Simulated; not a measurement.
TaN: single-point calculation

TaN (P-62m, 6 atoms in the cell), computed with DFT, r2SCAN, paw_fr, spin-orbit coupling.

The structure derives from an entry of the Crystallography Open Database. Figures and captions count atoms from 1; the log counts them from 0 in places.

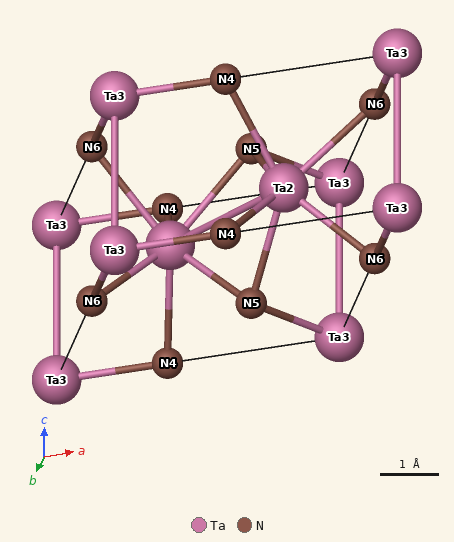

*The input geometry (ball-and-stick view of the cell of the calculation, seen at an oblique angle; atoms are numbered from 1 in the order of the input).*

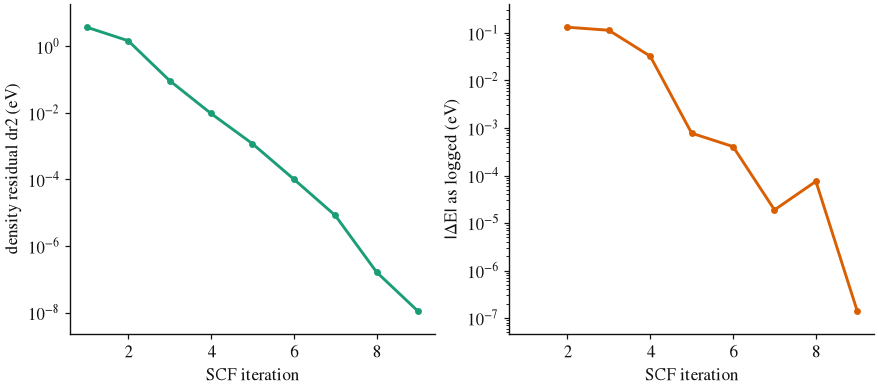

*Convergence of the self-consistent field: density residual dr2 and size of the energy change against the SCF iteration.*

The residual falls at every step.

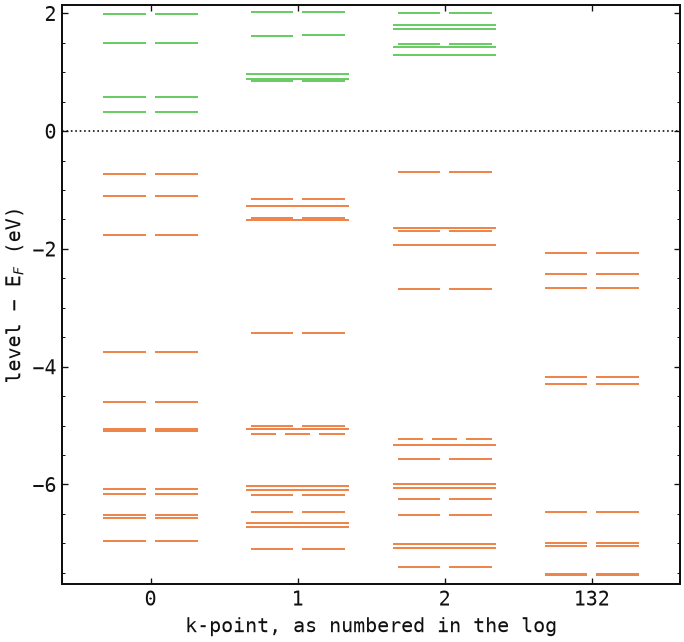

*Kohn–Sham levels near the Fermi level (dotted) at the few k-points that the log prints; levels within 0.02 eV of each other stand side by side.*

The system is metallic on the full mesh.

The input and output of the run follow.

## The input
```yaml
crystal:
  lattice:
    - [5.1996298253, 0.0, 0.0]
    - [-2.5998149126, 4.503011519, 0.0]
    - [0.0, 0.0, 2.9976700518]
  atoms:
    - { symbol: Ta, position: [0.3333333333, 0.6666666667, 0.5] }
    - { symbol: Ta, position: [0.6666666667, 0.3333333333, 0.5] }
    - { symbol: Ta, position: [0.0, 0.0, 0.0] }
    - { symbol: "N", position: [0.392172139, 0.0, 0.0] }
    - { symbol: "N", position: [0.607827861, 0.607827861, 0.0] }
    - { symbol: "N", position: [0.0, 0.392172139, 0.0] }
basis:
  ecutwfc: 500
kpoints:
  mp_grid: { grid: [12, 12, 12] }
hamiltonian:
  xc: r2scan
  pseudopotentials: { kind: paw_fr }
scf:
  occupations: { method: gaussian, width: 0.1 }
output:
  forces: true
  eigenvalues: true
  stress: true
magnetization:
  noncollinear: true
  spin_orbit: true
```

Run as:
```bash
dft run input.yaml --threads 1 --pin off --max-ram 2560MiB --backend cpu --events-out ev --progress --plain --runs-dir out
```

## Output
```
Engine: dft, x86_64-unknown-linux-gnu
Pseudopotentials: kind: paw_fr
Pseudopotential: Ta, paw_fr, valence charge 13, recommended cutoff 500 eV (meta_gga), Ta.paw#standard-fr
Pseudopotential: N, paw_fr, valence charge 5, recommended cutoff 500 eV (meta_gga), N.paw#standard-fr
Functional definition: r2SCAN
  parameter k0 = 0.174
  parameter k1 = 0.065
  parameter a1 = 4.9479
  exchange = r2scan_x(k0 = k0, k1 = k1, a1 = a1)
  correlation = r2scan_c
non-collinear run that drives no moment, with spin-orbit: no starting moment large enough to seed its density (crystal.atoms[].spin), no starting occupations that ask for one, no magnetisation constraint and no magnetic field, so the semilocal B_xc is pinned to zero
Crystal: 6 atoms, lattice volume = 70.187 Å³
Basis set: ecut = 500 eV, 1799 PW (Γ), exchange–correlation on 160×160×96 points (64 copies of the dense FFT grid, shifted against one another)
Bands: 66, of which v1, the nominal top of the filled ones, is band 54 counted from 1 (53 counted from 0)
Symmetry: 12 space group operations + 12 with time reversal
Magnetic group: BNS 189.222 (UNI 1452), of the structure as read, at distance tolerance 4.1e-5 Å
k-points: 133 of 1728 (time reversal used)
Projection manifold: j_resolved (fully-relativistic pseudo-atomic orbitals)
Non-local potential: Ta, projectors of the file, l = 0: 3, l = 1: 4, l = 2: 4, l = 3: 2
Non-local potential: N, projectors of the file, l = 0: 2, l = 1: 4, l = 2: 2
PAW form: soft (Blöchl's): semilocal exchange-correlation on the pseudo side does not see the compensation charge
PAW frozen core: Ta, regenerated for the run's functional (the file was generated under x = pbe(κ = 0.804, μ = 0.2195149727645171), c = pbe(β = 0.06672455060314922))
PAW frozen core: N, regenerated for the run's functional (the file was generated under x = pbe(κ = 0.804, μ = 0.2195149727645171), c = pbe(β = 0.06672455060314922))
PAW one-centre angular grid: Ta, 590 points (default); XC on 160 Gauss nodes
PAW one-centre angular grid: N, 302 points (default); XC on 160 Gauss nodes
Initial density: superposition of atomic densities (chi_scale 0.1, normalization cell, long waves kept (reshape's long-wave potential 0.01 eV rms))
Initial wavefunctions: pseudopotential atomic-orbital guess
Functional: x = r2scan, c = r2scan; τ floored in thin density (d = 2e-4 eV/Å³)
SCF iter   1: F=—  HF=-30923.332785 eV  |F-HF|=—  |Δ(HF+E_count)|=         —  Δρ=6.71e-2  dr2=3.77e0  dr2_τ=1.92e-1  dr2_m=0.00e0 (ungated)  ethr=3.10e-3  |M|=0.00e0 ∫|m|=0.00e0 μB  |m|>n=0.0e0 m-floor=0.0e0 τ_xc=0.0e0  β_m=0.30  ⟨swp⟩=5.8  Hψ=41343  notcnv=0
preconditioner: auto → Kerker (q_TF=auto, 2.612 Å⁻¹)  [metal: Δε(μ)=0.047 eV  Ē_g=10.232 eV  σ=0.100 eV  W_gap=0.25  n_scr=26 (ndim 8)  ℏωp=24.3 eV  f_vac=0.000  D(μ)=0.43/eV (n_scr^D=0)]
spin=Noncollinear: Kerker preconditioning applied to the charge; magnetization (m_x, m_y, m_z) channels mix plain (no charge-response kernel on spin).
SCF iter   2: F=—  HF=-30923.464530 eV  |F-HF|=—  |Δ(HF+E_count)|=   1.32e-1  Δρ=4.66e-2  dr2=1.48e0  dr2_τ=1.86e-2  dr2_m=0.00e0 (ungated)  ethr=3.10e-3  |M|=0.00e0 ∫|m|=0.00e0 μB  |m|>n=0.0e0 m-floor=0.0e0 τ_xc=0.0e0  β_m=0.55  ⟨swp⟩=2.3  Hψ=13586  notcnv=0  defer=769
SCF iter   3: F=—  HF=-30923.578185 eV  |F-HF|=—  |Δ(HF+E_count)|=   1.14e-1  Δρ=1.50e-2  dr2=9.38e-2  dr2_τ=1.92e-3  dr2_m=0.00e0 (ungated)  ethr=2.74e-3  |M|=0.00e0 ∫|m|=0.00e0 μB  |m|>n=0.0e0 m-floor=0.0e0 τ_xc=0.0e0  β_m=0.76  ⟨swp⟩=3.0  Hψ=13427  notcnv=0  defer=769
SCF iter   4: F=—  HF=-30923.610592 eV  |F-HF|=—  |Δ(HF+E_count)|=   3.24e-2  Δρ=3.40e-3  dr2=9.62e-3  dr2_τ=3.31e-4  dr2_m=0.00e0 (ungated)  ethr=1.74e-4  |M|=0.00e0 ∫|m|=0.00e0 μB  |m|>n=0.0e0 m-floor=0.0e0 τ_xc=0.0e0  β_m=0.81  ⟨swp⟩=3.2  Hψ=16023  notcnv=0  defer=728
SCF iter   5: F=—  HF=-30923.611369 eV  |F-HF|=—  |Δ(HF+E_count)|=   7.77e-4  Δρ=1.21e-3  dr2=1.19e-3  dr2_τ=3.94e-5  dr2_m=0.00e0 (ungated)  ethr=1.78e-5  |M|=0.00e0 ∫|m|=0.00e0 μB  |m|>n=0.0e0 m-floor=0.0e0 τ_xc=0.0e0  β_m=0.90  ⟨swp⟩=2.0  Hψ=12031  notcnv=0  defer=728
SCF iter   6: F=—  HF=-30923.611774 eV  |F-HF|=—  |Δ(HF+E_count)|=   4.06e-4  Δρ=3.43e-4  dr2=1.02e-4  dr2_τ=8.78e-7  dr2_m=0.00e0 (ungated)  ethr=2.20e-6  |M|=0.00e0 ∫|m|=0.00e0 μB  |m|>n=0.0e0 m-floor=0.0e0 τ_xc=0.0e0  β_m=0.95  ⟨swp⟩=2.0  Hψ=11333  notcnv=0  defer=728
SCF iter   7: F=—  HF=-30923.611793 eV  |F-HF|=—  |Δ(HF+E_count)|=   1.89e-5  Δρ=9.11e-5  dr2=8.28e-6  dr2_τ=5.92e-8  dr2_m=0.00e0 (ungated)  ethr=1.89e-7  |M|=0.00e0 ∫|m|=0.00e0 μB  |m|>n=0.0e0 m-floor=0.0e0 τ_xc=0.0e0  β_m=0.98  ⟨swp⟩=2.1  Hψ=11809  notcnv=0  defer=728
SCF iter   8: F=—  HF=-30923.611868 eV  |F-HF|=—  |Δ(HF+E_count)|=   7.54e-5  Δρ=1.55e-5  dr2=1.63e-7  dr2_τ=1.01e-9  dr2_m=0.00e0 (ungated)  ethr=1.53e-8  |M|=0.00e0 ∫|m|=0.00e0 μB  |m|>n=0.0e0 m-floor=0.0e0 τ_xc=0.0e0  β_m=0.99  ⟨swp⟩=2.2  Hψ=12507  notcnv=0  defer=730
SCF iter   9: F=-30923.611869 eV  HF=-30923.611869 eV  |F-HF|=1.73e-9  |Δ(HF+E_count)|=   1.39e-7  Δρ=3.54e-6  dr2=1.09e-8  dr2_τ=9.37e-11  dr2_m=0.00e0 (ungated)  ethr=1.85e-10  |M|=0.00e0 ∫|m|=0.00e0 μB  |m|>n=0.0e0 m-floor=0.0e0 τ_xc=0.0e0  ⟨swp⟩=13.6  Hψ=39977  notcnv=0
SCF 1 converged in 9 iterations: F = -30923.611869 eV  dr2 = 1.09e-8
  greatest PAW one-centre occupation: 0.998 electrons in one spin orbital (limit 2), on the Ta atom at site 2 (counted from 0), in its partial waves of l = 0
SCF converged after 9 iterations
Magnetization: |M| = 0.0000 μB,  M = (+0.0000, +0.0000, +0.0000) μB
Absolute magnetization: 0.0000 μB (∫|m|)
  site 0: m = (+0.0000, +0.0000, +0.0000) μB, |m| = 0.0000 μB  (R = 0.91 Å)
  site 1: m = (+0.0000, +0.0000, +0.0000) μB, |m| = 0.0000 μB  (R = 0.91 Å)
  site 2: m = (+0.0000, +0.0000, +0.0000) μB, |m| = 0.0000 μB  (R = 0.84 Å)
  site 3: m = (+0.0000, +0.0000, +0.0000) μB, |m| = 0.0000 μB  (R = 0.84 Å)
  site 4: m = (+0.0000, +0.0000, +0.0000) μB, |m| = 0.0000 μB  (R = 0.84 Å)
  site 5: m = (+0.0000, +0.0000, +0.0000) μB, |m| = 0.0000 μB  (R = 0.84 Å)
Free energy (F): -30923.611869 eV
Harris-Foulkes:  -30923.611869 eV  (|F-HF|=1.73e-9)
Internal energy: -30923.609914 eV  (E = F + TS)
E sigma→0 (E₀):  -30923.610891 eV
Entropy (-TS):   -0.001954 eV (-0.326 meV/atom)
Fermi energy:    19.099999 eV
--- Per-component energies (eV) ---
  E_band       = -307.036353
  E_kinetic    = 1495.670304
  E_local      = -2087.939285  (includes V_loc(G=0)·N_el)
  E_nonlocal   = 167.795086
  E_hartree    = 704.781581
  E_xc         = -793.281264
  E_vxc        = -920.380144  (∫ρ·V_xc dr)
  E_paw        = -25574.341678  (= ΣΔE_a)
  E_vpaw       = -419.078303  (= ΣTr[D̂ρ^β])
  E_aug_tail   = 0.000282  (compensation charges beyond the density's cutoff)
  E_vtau       = 47.331673  (kinetic-family band-sum trace: ∫τ·v_τ [+ j·A + Jᵃ·Aᵃ] dr)
  E_ewald      = -4833.858172
  E_core_change = -2.436769  (= ΣΔE_core)
  E_smearing   = -0.001954  (= −TS)
  E_closure    = 0.000000  (closes the sum)
  Σ components = -30923.611869   (vs F -30923.611869, Δ=0.00e0)
--- Forces (eV/Å), atoms counted from 1 ---
  atom   1  Ta    -0.00000000     0.00000000     0.00000000
  atom   2  Ta     0.00000000     0.00000000     0.00000000
  atom   3  Ta    -0.00000000    -0.00000000     0.00000000
  atom   4  N     -0.01414266     0.00000000     0.00000000
  atom   5  N      0.00707133     0.01224790     0.00000000
  atom   6  N      0.00707133    -0.01224790     0.00000000
  max |Σ_I F_I| component: 2.08e-16 eV/Å
--- Stress (GPa, compression-positive) ---
       -4.891420      -0.000000       0.000000
       -0.000000      -4.891420       0.000000
        0.000000       0.000000     -19.110460
  P = ⅓ Tr σ = -9.6311 GPa (-96.311 kbar)
--- Band table (eV; the first three rows and the last of 133) ---
  k-point 0: bands = ["-52.2391", "-52.2391", "-52.1921", "-52.1921", "-51.5710", "-51.5710", "-24.4822", "-24.4822", "-24.3434", "-24.3434", "-23.7861", "-23.7861", "-16.1475", "-16.1475", "-15.7340", "-15.7340", "-15.6740", "-15.6740", "-15.6070", "-15.6070", "-15.2719", "-15.2719", "-14.9055", "-14.9055", "-0.0952", "-0.0952", "2.3246", "2.3246", "2.7053", "2.7053", "9.6536", "9.6536", "12.1338", "12.1338", "12.5315", "12.5315", "12.5758", "12.5758", "12.9451", "12.9451", "13.0195", "13.0195", "13.9994", "13.9994", "14.0343", "14.0343", "14.5077", "14.5077", "15.3504", "15.3504", "17.3413", "17.3413", "18.0006", "18.0006", "18.3707", "18.3707", "19.4225", "19.4225", "19.6766", "19.6766", "20.6009", "20.6009", "21.0971", "21.0971", "21.2986", "21.2986"]
  k-point 1: bands = ["-52.2369", "-52.2369", "-52.1900", "-52.1900", "-51.5690", "-51.5690", "-24.4870", "-24.4870", "-24.3498", "-24.3498", "-23.7920", "-23.7920", "-16.1367", "-16.1367", "-15.7226", "-15.7226", "-15.7050", "-15.7050", "-15.6441", "-15.6441", "-15.2728", "-15.2728", "-14.9366", "-14.9366", "0.0236", "0.0236", "2.2987", "2.2987", "2.6593", "2.6617", "9.8603", "9.8603", "12.0071", "12.0071", "12.3776", "12.4487", "12.6309", "12.6309", "12.9156", "12.9156", "13.0043", "13.0756", "13.9477", "13.9477", "13.9585", "14.0347", "14.0965", "14.0965", "15.6758", "15.6758", "17.5841", "17.6290", "17.6290", "17.8226", "17.9468", "17.9468", "19.9571", "19.9571", "19.9845", "20.0746", "20.7081", "20.7248", "21.1239", "21.1239", "21.3920", "21.3920"]
  k-point 2: bands = ["-52.2309", "-52.2309", "-52.1843", "-52.1843", "-51.5635", "-51.5635", "-24.5003", "-24.5003", "-24.3674", "-24.3674", "-23.8082", "-23.8082", "-16.1070", "-16.1070", "-15.7883", "-15.7883", "-15.7429", "-15.7429", "-15.6903", "-15.6903", "-15.2765", "-15.2765", "-15.0200", "-15.0200", "0.3559", "0.3559", "2.2270", "2.2270", "2.5347", "2.5388", "10.4413", "10.4413", "11.7034", "11.7034", "12.0137", "12.0941", "12.5834", "12.5834", "12.8455", "12.8455", "13.0337", "13.1108", "13.5272", "13.5272", "13.7695", "13.8667", "13.8667", "13.8780", "16.4222", "16.4222", "17.1647", "17.4017", "17.4017", "17.4588", "18.4002", "18.4002", "20.3863", "20.5365", "20.5750", "20.5750", "20.8418", "20.9011", "21.1070", "21.1070", "21.6549", "21.6550"]
  k-point 132: bands = ["-52.1835", "-52.1835", "-52.1835", "-52.1835", "-51.5410", "-51.5410", "-24.5022", "-24.5022", "-24.5000", "-24.5000", "-23.8772", "-23.8772", "-16.1752", "-16.1752", "-16.1359", "-16.1359", "-15.7566", "-15.7566", "-15.7069", "-15.7069", "-15.3159", "-15.3159", "-15.3030", "-15.3030", "1.6302", "1.6302", "2.1552", "2.1552", "2.2696", "2.2696", "10.7001", "10.7001", "10.8800", "10.8800", "11.5547", "11.5547", "11.5766", "11.5766", "12.0510", "12.0510", "12.1119", "12.1119", "12.6337", "12.6337", "14.8010", "14.8010", "14.9253", "14.9253", "16.4319", "16.4319", "16.6657", "16.6657", "17.0306", "17.0306", "21.4221", "21.4221", "21.4896", "21.4896", "21.6591", "21.6591", "21.8563", "21.8563", "22.0304", "22.0304", "22.5425", "22.5425"]
```

## Key numbers

- outcome: converged
- space group (tolerance 0.01 Å): P-62m (189)
- electrons treated: 54
- free energy: −30923.6119 eV
- Fermi energy: 19.100 eV
- gap on the k-point mesh: none (metallic)
- net moment of the cell: 0.00 μB
- integrated absolute moment: 0.00 μB
- pressure: −9.63 GPa
- largest force (length of the vector): 0.014 eV/Å
- hardware: 1 thread of Intel Xeon (Sapphire Rapids), 64 GiB of memory available, shared host
- wall time: 3.4 min
- peak memory: 1.6 GiB

## Remarks

Settings chosen away from the usual ones: hamiltonian.pseudopotentials set to {"kind": "paw_fr"}; magnetization set to {"noncollinear": true, "spin_orbit": true}.
